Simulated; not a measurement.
# Charge state 0 of Sn_Si in SiC (P6_3mc), part 2 of 2

One charge state (0) of a substitutional impurity in SiC (P6_3mc), run in a cell of 108 host atoms with 1 Si taken out and 1 Sn put in.

Plane-wave PAW DFT, r2SCAN; relaxation and single points of a defect supercell.

So far: The structure; Relaxation, r2SCAN.

## Step 3: Single point on the relaxed structure

Level of this step: plane-wave PAW DFT, r2SCAN; single point of a neutral defect supercell on the structure relaxed with r2SCAN; PAW set soft_1.

Defect states can disperse in a cell of this size, so the energy is taken again at a 2×2×2 shifted mesh, on the relaxed structure. This run also reports how far each state near the gap is spread.

The sampling is now a 2×2×2 shifted mesh.

Contents of q0.point/input.yaml:

```yaml
crystal:
  checkpoint: "../q0.relax.run"
  host: checkpoint
basis:
  ecutwfc: 500
  xc_grid: 2
hamiltonian:
  xc: r2scan
  pseudopotentials: { kind: paw, paw: { folder: soft_1 } }
kpoints:
  mp_grid: { grid: [2, 2, 2], shift: [0.5, 0.5, 0.5] }
scf:
  occupations: { method: fermi_dirac, width: 0.01 }
  max_iter: 80
output:
  forces: true
  eigenvalues: true
  charged_corrections:
    epsilon: [7.09, 7.09, 7.35]
    static_epsilon: [10.43, 10.43, 10.95]
    defect_position: [0.666667, 0.666667, 0.499722]
  eigenstates: { localisation: true }
  populations: true
  band_densities: [{ bands: [v1, v1] }, { bands: [c1, c1] }]
  write_density: true
  write_potential: true
  volumetric_format: npy
checkpoint:
  read: "../q0.relax.run"
  write: "../q0.point.run"
  compress: false
  write_wavefunctions: false
  write_every: 100000
```

The run is started by

```
$ dft run input.yaml --threads 4 --pin off --max-ram 15073MiB --backend cpu --events-out ev --progress --plain --runs-dir out
```

Numbers of over 12 decimals in the logs are rounded to 6 here.

Output:

```text
[...]
crystal.checkpoint: the structure is that of <dir>, a `relax` run, at its step 6: its result, under r2scan at a charge of 0 e; 108 atoms read, 0 with a starting moment; crystal.structure_sha256 for this input is
[...]
Crystal: 108 atoms, lattice volume = 1116.095 Å³
Basis set: ecut = 500 eV, 28399 PW (Γ), exchange–correlation on 144×144×240 points (8 copies of the dense FFT grid, shifted against one another)
Bands: 329, of which v1, the nominal top of the filled ones, is band 221 counted from 1 (220 counted from 0)
Symmetry: 1 space group operations
[...]
k-points: 4 of 8 (time reversal used)
[...]
SCF iter   6: F=-53528.439581 eV  HF=-53528.439581 eV  |F-HF|=1.95e-8  |Δ(HF+E_count)|=   1.11e-7  Δρ=2.28e-6  dr2=5.65e-8  dr2_τ=6.04e-9  ethr=2.26e-11  ⟨swp⟩=15.5  Hψ=10733  notcnv=0
SCF 1 converged in 6 iterations: F = -53528.439581 eV  dr2 = 5.65e-8
[...]
SCF converged after 6 iterations
Free energy (F): -53528.439581 eV
[...]
Internal energy: -53528.439581 eV  (E = F + TS)
E sigma→0 (E₀):  -53528.439581 eV
Fermi energy:    10.878427 eV
[...]
--- Forces (eV/Å), atoms counted from 1 ---
  atom   1  Si     0.04668651    -0.02436520     0.03533248
  atom   2  Si    -0.04078160     0.02505635     0.03688264
  [... 2 atoms left out ...]
  atom   5  Si     0.07490447     0.04560421     0.02585856
  [... 23 atoms left out ...]
  atom  29  Si     0.00909763    -0.01722615     0.04212985
  [... 23 atoms left out ...]
  atom  53  Si     0.00288773    -0.08666282     0.02610172
  [... 5 atoms left out ...]
  atom  59  C      0.12870913     0.10732992     0.04501552
  [... 5 atoms left out ...]
  atom  65  Si     0.05491087     0.01177759     0.03621523
  [... 5 atoms left out ...]
  atom  71  C     -0.09411016     0.05353700    -0.02036054
  [... 17 atoms left out ...]
  atom  89  Si     0.02286117    -0.00599025     0.04052557
  [... 11 atoms left out ...]
  atom 101  Sn     0.00513662    -0.00834836     0.00905428
  [... 2 atoms left out ...]
  atom 104  C      0.08346041    -0.04071051    -0.10264746
  [... 2 atoms left out ...]
  atom 107  C     -0.02856077    -0.16909043     0.03275776
  [... 1 atom left out ...]
  max |Σ_I F_I| component: 7.10e-2 eV/Å
--- Band table (eV) ---
[...]
[... further k-points left out ...]
--- Löwdin populations: 108 sites ---
  site symbol       q [e]
     0     Si      2.9321
     1     Si      2.9349
  [... 2 atoms left out ...]
     4     Si      2.9414
  [... 23 atoms left out ...]
    28     Si      2.9435
  [... 23 atoms left out ...]
    52     Si      2.9413
  [... 5 atoms left out ...]
    58      C      5.0211
  [... 5 atoms left out ...]
    64     Si      2.9428
  [... 5 atoms left out ...]
    70      C      5.0216
  [... 17 atoms left out ...]
    88     Si      2.9435
  [... 11 atoms left out ...]
   100     Sn     12.7697
  [... 2 atoms left out ...]
   103      C      5.0194
  [... 2 atoms left out ...]
   106      C      5.0211
  [... 1 atom left out ...]
  spilling = 0.009909 (of n_electrons = 442.000000)
--- Band densities, each state counted as filled ---
  window                                       electrons  max residual (eV)  cut levels
  bands: [v1, v1]                               2.000000             2.2e-9           0
  bands: [c1, c1]                               2.000000             3.4e-4           0
```

Elapsed: 3.6 min, on 4 threads of Arm Neoverse V1, shared host; peak memory 8.1 GiB; 14 min of CPU time.

Under r2SCAN at a 2×2×2 shifted mesh the largest force component on this structure is 0.17 eV/Å, so it isn't at rest in these settings.

States next to the filling edge at the first k-point, on the run's own zero (eigenstates.tsv). The participation number counts the atoms that a state is spread over, of 108; bands count from 0.

```
spin  band  energy (eV)  occupation  participation  largest share on  share
both   215        8.865        2.00           67.5                C8   0.04
both   216        8.975        2.00           65.7               C71   0.03
both   217        9.086        2.00           74.4               C43   0.02
both   218        9.116        2.00           71.2              C104   0.03
both   219        9.217        2.00           60.7               C71   0.05
both   220        9.334        2.00           74.6               C71   0.04
both   221       12.399        0.00           99.6              Si64   0.02
both   222       12.431        0.00           98.8             Si100   0.02
both   223       12.690        0.00           97.6              Si39   0.02
both   224       12.705        0.00           92.8              Si15   0.02
both   225       12.978        0.00          105.5               Si4   0.01
```

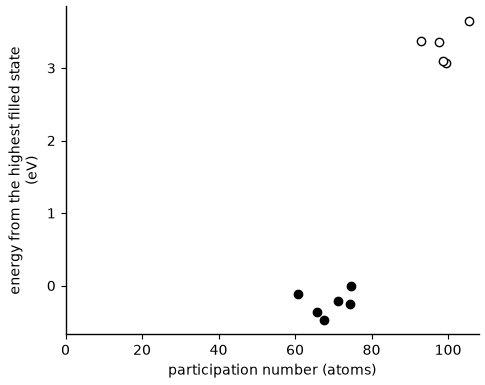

States next to the filling edge at the first k-point: energy against spread. Filled marks are occupied, open marks empty.

Under r2SCAN at the first k-point of a 2×2×2 shifted mesh, the highest filled state is spread over 75 of 108 atoms, and the lowest empty one, 3.07 eV above it, is spread over 100 of 108 atoms.

Valence electrons by atom (Löwdin), nearest atoms first, with the excess over far atoms of the same element, which can also hold differences between inequivalent host sites (the log counts sites from 0):

```
 atom  distance from the centre (Å)  electrons  excess
Sn101                          0.01     12.770       -
  C71                          2.07      5.022   0.043
  C59                          2.08      5.021   0.043
 C107                          2.08      5.021   0.043
 C104                          2.09      5.019   0.041
 Si89                          3.10      2.944   0.003
 Si29                          3.11      2.943   0.003
 Si53                          3.11      2.941   0.000
```

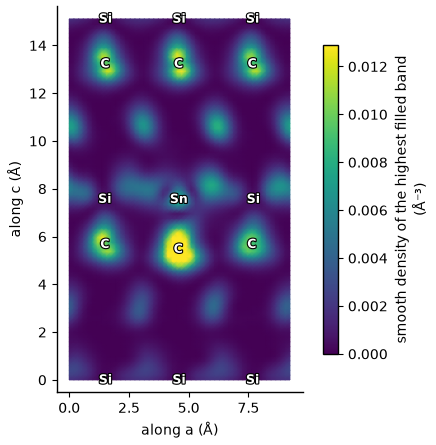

Smooth density of the highest filled band in the ac plane at fractional y = 0.667, through the centre, with atoms of Si and C and Sn within 0.45 Å of it.

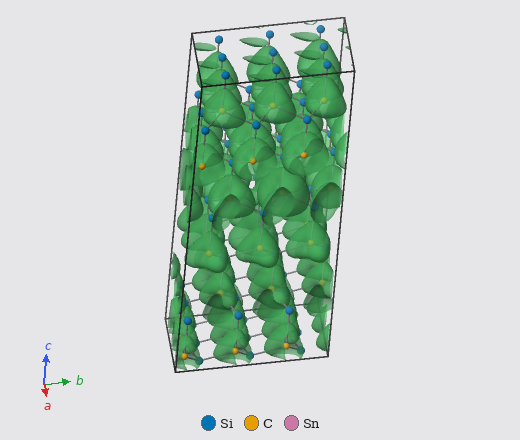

Surface of smooth density of the highest filled band = 0.0027 Å⁻³, which holds about 70 % of the integral of its size.

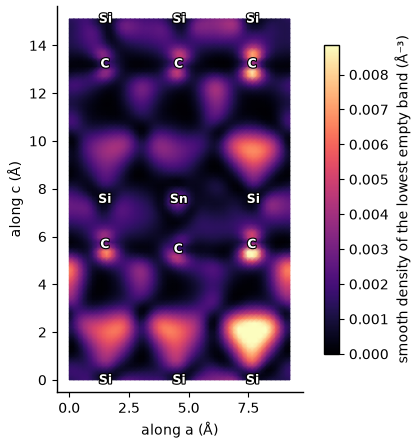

Smooth density of the lowest empty band in the ac plane at fractional y = 0.667, through the centre, with atoms of Si and C and Sn within 0.45 Å of it.

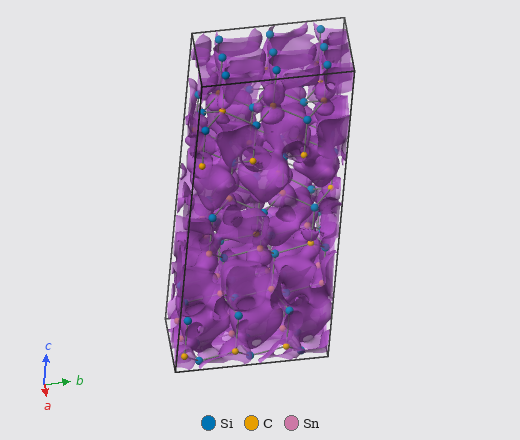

Surface of smooth density of the lowest empty band = 0.0018 Å⁻³, which holds about 70 % of the integral of its size.

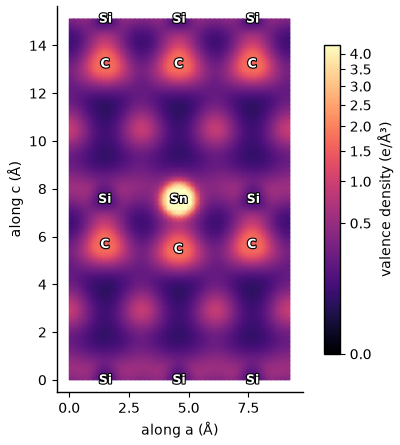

Valence density in the ac plane at fractional y = 0.667, through the centre, with atoms of Si and C and Sn within 0.45 Å of it. It is the smooth field of the valence electrons, not physical close to the nuclei. The colour scale is stretched toward low values.

## Step 4: Summary of results

```json
{
  "charge": "0",
  "total moment": "none, the run has no spin polarisation",
  "energy gained in the first finished relaxation of this state as set up": "6.20 eV, from the randomly displaced start",
  "largest displacement from the ideal sites": "0.20 Å",
  "neighbours of Sn101": "C 2.07, C 2.08, C 2.08, C 2.09, Si 3.10, Si 3.10, Si 3.11, Si 3.11, Si 3.11, Si 3.11, Si 3.13, Si 3.13, Si 3.13, Si 3.13 Å",
  "move of Sn101 off its site": "0.01 Å",
  "highest filled state at the first k-point": "spread over 75 of 108 atoms",
  "lowest empty state at the first k-point": "3.07 eV above it, spread over 100 of 108 atoms"
}
```

At charge 0 the cell relaxes by 6.20 eV from its start (a figure that depends in part on that start) in its first finished relaxation; after the last one (r2SCAN) atoms stand up to 0.20 Å from the ideal sites; at the first k-point the highest filled state is spread over 75 of 108 atoms and the lowest empty one lies 3.07 eV above it. place-levels (r2SCAN) holds charge 0 at 0 μB, and puts (+1/0) at 0.00 eV (with band filling) and (0/−1) at 2.40 eV (with band filling) above the valence top, with a gap of 2.37 eV. The energy fell by 6.199 eV from the randomly displaced start; against the sites as typed, C104 ends farthest off, by 0.20 Å, once the mean shift is taken out. What this leaves open: r2SCAN makes the gap too small and tends to spread out bound carriers; spin–orbit coupling, which can matter with heavy atoms, is left out; force components of up to 0.17 eV/Å remain in a run at the final settings.

[Logs are printed without paths, hosts, clocks, repeated set-up lines and the standing remarks that a program may print on its own settings, such as how far it seeks lower states.]

[Hosts, paths, dates, database ids (printed as entryN), source tags and the programs' standing remarks are cut or masked in the printed files.]

[A defect's name tells the site on which it was built; relaxed atoms can leave that site.]

[For some hosts the program warned that the k-mesh of the response run may be too coarse for force constants and the static dielectric constant; such warnings are not shown here.]
